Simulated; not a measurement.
# SiO2 (P4_2/mnm): ε∞ across the axis, mean against strain, fitted and tested on a withheld row

System: SiO2 (P4_2/mnm), 4 O and 2 Si in the cell. From the study “SiO2 (P4_2/mnm): modes against biaxial strain in the (001) plane, that of a and b”.

Method: DFT LDA, scalar-relativistic, plane waves, PAW; PAW set soft_1. Settings shared by all rows: cutoff 420 eV. The PAW files were made for PBE; the program adapts parts of them to the functional of the run, but their partial waves stay those of PBE, an approximation that was not tested in this session. Only the zone centre was solved, so an instability at another wavevector cannot show here.

Stress is positive in compression; energies are extrapolated to zero smearing, and E0 is that at rest; the axis is the normal of the plane; the edges not held and the atoms are relaxed in each cell.

Computed values, one withheld:

```
strain (%)  ε∞ across the axis, mean
        -4                    3.3259
        -3                    3.3343
        -2                    3.3454
        -1                         ?
         0                    3.3749
         1                    3.3922
         2                    3.4107
         3                    3.4296
         4                    3.4486
```

Q: What ε∞ across the axis, mean should the row at strain = -1 % hold? Fit a suitable law to the other rows.

**Law.** No simple law fixes how ε∞ follows the strain; it is smooth while the state stays the same, so a cubic is fitted. In symbols, ε∞ = c0 + c1 x + c2 x² + c3 x³, x in %.

**Fit.** Least squares on 8 rows gives c0 = 3.37494, c1 = 0.01662, c2 = 7.7183e-4 and c3 = -8.0345e-5.

```
strain (%)  computed      fit  computed − fit
        -4    3.3259  3.32595        -0.00005
        -3    3.3343  3.33420         0.00010
        -2    3.3454  3.34543        -0.00003
         0    3.3749  3.37494        -0.00004
         1    3.3922  3.39225        -0.00005
         2    3.4107  3.41062         0.00008
         3    3.4296  3.42958         0.00002
         4    3.4486  3.44863        -0.00003
```

At zero strain ε∞ changes by 0.492 % for each percent of strain.

**Prediction.** At strain = -1 % the law predicts 3.35917. The computed value is 3.3591, within one unit of its last digit of the prediction. The row lies between fitted rows, so this is an interpolation. The miss is of the size of the rounding of the printed values.

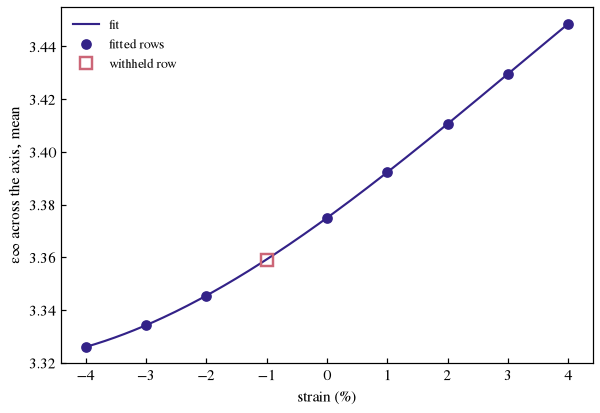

The rows, the fitted law and the withheld row.

Measured cost of this study's runs, whether or not they are used above (LDA, SiO2, 6 atoms, cutoff 420 eV), all on 8 threads of Arm Neoverse V2, shared host:

| run | k-mesh | runs | wall time |
| --- | --- | --- | --- |
| cell relaxation | 6×6×8 | 2 | 2.9 to 3.3 s each |
| cell relaxation | 8×8×8 | 9 | 2.9 to 5.3 s each |
| DFPT phonons | 8×8×8 | 9 | 29 to 33 s each |

[Logs are printed without paths, hosts, clocks, repeated set-up lines and the standing remarks that a program may print on its own settings, such as how far it seeks lower states.]

[Hosts, paths, dates, database ids (printed as entryN), source tags and the programs' standing remarks are cut or masked in the printed files.]
